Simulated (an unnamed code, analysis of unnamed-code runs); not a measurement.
# A defect in a sheet: V_Cl (site 2) in monolayer YCl3, part 3 of 3

Question: what does V_Cl (site 2) cost in monolayer YCl3, which spin state does it take, and where do its states lie against the vacuum level? Model: a cell of 32 host atoms with 1 Cl taken out, with vacuum above and below.

unnamed code; plane-wave PAW DFT, PBE; supercells relaxed in a periodic cell with vacuum, the primitive cell and the final single points with the Coulomb interaction cut along the normal.

So far. Step 4 (Band edges against the vacuum level): No search for the edges ended, so they are those of this mesh alone, and the true gap can be smaller. The valence top lies 8.39 eV and the conduction bottom 3.26 eV below the vacuum level: a gap of 5.13 eV. Step 5 (Relaxing the neutral defect): With the common shift of the atoms taken out, the largest displacement is 0.35 Å, and the sheet with its defect is 0.34 Å thicker than the perfect one.

### Step 6. Energies and states on the vacuum scale

Level of this step: plane-wave PAW DFT, PBE, Coulomb cut-off along the normal; single point of a defect in a monolayer on the structure relaxed with PBE; PAW set soft_1 (unnamed code).

Single points with the cut-off give energies without the images along the normal, and levels against the vacuum; the images in the plane remain.

The cell differs from the one that the last finished run ended in (c 17.000 → 33.000 Å).

Contents of q0_M1.point.pbe/input.yaml:

```yaml
crystal:
  lattice:
    - [13.96059212, -0.01668892, 0.0]
    - [-6.95462082, 12.10502624, 0.0]
    - [0.0, 0.0, 33.0]
  atoms:
    - { symbol: "Y", position: [0.35374697, 0.02069537, 0.50017696] }
    - { symbol: "Y", position: [0.01896686, 0.3509354, 0.50011157] }
    - { symbol: Cl, position: [-0.00486403, -0.00247874, 0.544129] }
    - { symbol: Cl, position: [0.18235313, 0.37490525, 0.54785041] }
    - { symbol: Cl, position: [0.37046979, 0.19079171, 0.54294454] }
    - { symbol: Cl, position: [0.3881921, 0.40136194, 0.45325624] }
    - { symbol: Cl, position: [-0.00495397, 0.18348687, 0.45412623] }
    - { symbol: Cl, position: [0.18719507, -0.00342471, 0.45387456] }
    - { symbol: "Y", position: [0.35301674, 0.52708954, 0.5053218] }
    - { symbol: "Y", position: [0.0202488, 0.85279399, 0.49956606] }
    - { symbol: Cl, position: [-0.00639585, 0.49315296, 0.54615473] }
    - { symbol: Cl, position: [0.18626565, 0.87862542, 0.54621457] }
    - { symbol: Cl, position: [0.37278754, 0.68584681, 0.55433493] }
    - { symbol: Cl, position: [0.370829, 0.86730125, 0.45755366] }
    - { symbol: Cl, position: [0.00177966, 0.68591073, 0.45495918] }
    - { symbol: Cl, position: [0.1893644, 0.50432693, 0.45753511] }
    - { symbol: "Y", position: [0.84736666, 0.0138749, 0.49849202] }
    - { symbol: "Y", position: [0.51957445, 0.35776084, 0.49853258] }
    - { symbol: Cl, position: [0.49301384, -0.00354374, 0.54792222] }
    - { symbol: Cl, position: [0.68380063, 0.37416516, 0.5440957] }
    - { symbol: Cl, position: [0.86544258, 0.18104794, 0.54287395] }
    - { symbol: Cl, position: [0.87666188, 0.37532362, 0.45380367] }
    - { symbol: Cl, position: [0.49736891, 0.1879495, 0.45417524] }
    - { symbol: Cl, position: [0.67239006, -0.02997322, 0.45320049] }
    - { symbol: "Y", position: [0.85338743, 0.51908247, 0.49954207] }
    - { symbol: "Y", position: [0.51173135, 0.84441441, 0.50530498] }
    - { symbol: Cl, position: [0.50434023, 0.50435955, 0.54608638] }
    - { symbol: Cl, position: [0.68577821, 0.86711044, 0.54602785] }
    - { symbol: Cl, position: [0.87407394, 0.68596725, 0.54478913] }
    - { symbol: Cl, position: [0.87466019, 0.87149004, 0.45327446] }
    - { symbol: Cl, position: [0.68898783, 0.50035432, 0.45332849] }
  periodic: [true, true, false]
basis:
  ecutwfc: 420
  xc_grid: 2
hamiltonian:
  xc: pbe
  pseudopotentials: { kind: paw, paw: { folder: soft_1 } }
kpoints:
  mp_grid: { grid: [2, 2, 1] }
magnetization:
  spin_polarized: true
  initial_magnetization: 1
  spin_locking: { lock_magnetization: hard }
scf:
  occupations: { method: fixed }
  max_iter: 100
output:
  forces: true
  eigenvalues: true
  eigenstates: { localisation: true }
  populations: true
  band_densities: [{ bands: [v1, v1] }, { bands: [c1, c1] }]
  write_density: true
  write_potential: true
  volumetric_format: npy
checkpoint:
  write: "../q0_M1.point.pbe.run"
  compress: false
  write_wavefunctions: false
  write_every: 100000
```

Launch:

```bash
$ dft run input.yaml --threads 32 --pin off --max-ram 84787MiB --backend cuda --events-out ev --progress --plain --runs-dir out --max-vram 78GiB
```

The log of the run:

```text
[...]
Crystal: 31 atoms, lattice volume = 5572.950 Å³
Basis set: ecut = 420 eV, 109077 PW (Γ), exchange–correlation on 192×192×450 points (8 copies of the dense FFT grid, shifted against one another)
Bands: 156, of which v1, the nominal top of the filled ones, is band 125 counted from 1 (124 counted from 0)
[...]
k-points: 4
[...]
SCF iter   2: F=—  HF=-55688.278805 eV  |F-HF|=—  |Δ(HF+E_count)|=    3.90e0  Δρ=3.66e-3 (↑3.52e-3 ↓3.66e-3)  dr2=3.95e0  dr2_m=3.90e-2  M=1.000 μB ∫|m|=1.029 μB  β_m=0.43  ethr=3.10e-3  ⟨swp⟩=3.0  Hψ [...]
[...]
SCF iter  11: F=—  HF=-55687.901806 eV  |F-HF|=—  |Δ(HF+E_count)|=   3.19e-8  Δρ=1.60e-7 (↑1.60e-7 ↓1.29e-7)  dr2=5.74e-9  dr2_m=2.96e-10  M=1.000 μB ∫|m|=1.037 μB  β_m=0.66  ethr=8.47e-12  ⟨swp⟩=11.5 [...]
SCF iter  12: F=-55687.901806 eV  HF=-55687.901806 eV  |F-HF|=2.55e-10  |Δ(HF+E_count)|=   1.80e-9  Δρ=4.25e-8 (↑3.90e-8 ↓4.25e-8)  dr2=4.31e-10  dr2_m=2.35e-11  M=1.000 μB ∫|m|=1.037 μB  ethr=2.31e-1 [...]
SCF 1 converged in 12 iterations: F = -55687.901806 eV  dr2 = 4.31e-10
[...]
SCF converged after 12 iterations
[...]
--- Löwdin populations: 31 sites ---
[...]
spilling = 0.003708 (of n_electrons = 249.000000)
--- Band densities, each state counted as filled ---
[...]
```

Wall time 9.8 s (1 × NVIDIA GB200 with 32 threads of Arm Neoverse V2, shared host); peak memory 4.5 GiB; 1.7 min of CPU time.

With the cut-off the largest force on the relaxed structure is 0.011 eV/Å, so the structure stays at rest.

States next to the filling edge at the first k-point, on the run's own zero (eigenstates.tsv). The participation number counts the atoms that a state is spread over, of 31; bands count from 0.

| spin | band | energy (eV) | occupation | participation | largest share on | share |
| --- | --- | --- | --- | --- | --- | --- |
| down | 118 | -8.411 | 1.00 | 18.1 | Cl20 | 0.10 |
| down | 119 | -8.407 | 1.00 | 12.1 | Cl22 | 0.14 |
| down | 120 | -8.400 | 1.00 | 9.9 | Cl15 | 0.20 |
| down | 121 | -8.388 | 1.00 | 15.2 | Cl23 | 0.12 |
| down | 122 | -8.381 | 1.00 | 14.7 | Cl13 | 0.15 |
| down | 123 | -8.357 | 1.00 | 16.7 | Cl14 | 0.10 |
| down | 124 | -3.496 | 0.00 | 6.4 | Y9 | 0.27 |
| down | 125 | -3.223 | 0.00 | 15.4 | Y17 | 0.12 |
| down | 126 | -3.179 | 0.00 | 10.2 | Y25 | 0.19 |
| down | 127 | -3.139 | 0.00 | 11.9 | Y10 | 0.17 |
| down | 128 | -3.123 | 0.00 | 12.5 | Y1 | 0.12 |
| up | 119 | -8.408 | 1.00 | 12.0 | Cl22 | 0.14 |
| up | 120 | -8.400 | 1.00 | 9.7 | Cl15 | 0.20 |
| up | 121 | -8.389 | 1.00 | 15.2 | Cl23 | 0.12 |
| up | 122 | -8.382 | 1.00 | 14.9 | Cl13 | 0.15 |
| up | 123 | -8.359 | 1.00 | 16.6 | Cl14 | 0.10 |
| up | 124 | -4.538 | 1.00 | 3.4 | Y26 | 0.38 |
| up | 125 | -3.351 | 0.00 | 8.8 | Y9 | 0.22 |
| up | 126 | -3.182 | 0.00 | 10.5 | Y25 | 0.19 |
| up | 127 | -3.168 | 0.00 | 11.1 | Y10 | 0.18 |
| up | 128 | -3.156 | 0.00 | 11.9 | Y26 | 0.18 |
| up | 129 | -3.155 | 0.00 | 11.9 | Y1 | 0.14 |

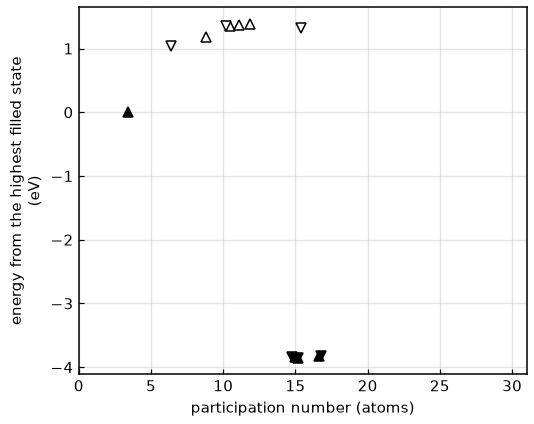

States next to the filling edge at the first k-point: energy against spread. Filled marks are occupied, open marks empty; triangles up and down are the spins.

Under PBE at the first k-point of a 2×2×1 Γ-centred mesh, the highest filled state is spin up, spread over 3 of 31 atoms, and the lowest empty one, 1.04 eV above it, is spin down, spread over 6 of 31 atoms.

The largest moments in the atoms' spheres: Y9 0.12, Y26 0.12, Cl13 0.02, Cl4 0.01, Cl19 0.01, Y2 0.00 μB.

Formation energy from total energies, with Cl (Cl2 molecule) as references:

| total moment (μB) | formation energy (eV) |
| --- | --- |
| 1 | 4.21 |

At the limits that the elements set: 4.21 eV (Cl-rich) and 1.07 eV (Y-rich); other compounds of these elements are not counted.

Levels in the gap that spread over about a quarter of the atoms at most (wider ones, and those within about 0.1 eV of an edge, are left out):

| spin | occupation | above the perfect sheet's valence top (eV) | atoms it spreads over |
| --- | --- | --- | --- |
| down | 0.00 | 4.89 | 6.4 |
| up | 1.00 | 3.85 | 3.4 |

### Step 7. What came out

```yaml
valence_top_of_the_perfect_sheet_below_vacuum: 8.39 eV
gap_of_the_perfect_sheet_pbe_on_this_mesh_alone: 5.13 eV
largest_displacement_common_shift_taken_out: 0.35 Å
atoms_nearest_to_the_centre: Y 2.71, Y 2.71, Cl 3.47, Cl 3.47, Cl 3.73, Cl 3.75, Cl 3.75 Å
formation_energy_elements_as_references_pbe: 4.21 eV
moment_of_the_lowest_state_among_those_obtained: 1 μB
levels_over_0p1_ev_inside_the_gap_on_about_a_quarter_of_the_atoms_or_fewer: 2
```

Under PBE the neutral defect costs 4.21 eV against the perfect sheet and the elements' reference phases, with the moment held at 1 μB, the only one obtained. 2 localised Kohn–Sham levels lie inside the gap, counting those on about a quarter of the atoms or fewer and clear of the band edges; the highest filled one is 3.85 eV above the valence top; the lowest empty one is 0.23 eV below the conduction bottom. What this leaves open: the images lie 14.0 Å apart in the plane; semilocal functionals make the gap too small and spread bound carriers; Kohn–Sham levels are not transition levels, and excitons, strong in sheets, are left out; the binding of the gas molecule that sets a chemical potential is uncorrected; a free-standing sheet, no substrate.

[Logs are printed without paths, hosts, clocks, repeated set-up lines and the standing remarks that a program may print on its own settings, such as how far it seeks lower states.]

[Hosts, paths, dates, database ids (printed as entryN), source tags and the programs' standing remarks are cut or masked in the printed files.]

[Maps of the electrostatic potential energy from the unnamed code leave out the sawtooth potential of an applied field or a dipole correction, so their vacuum need not be flat.]
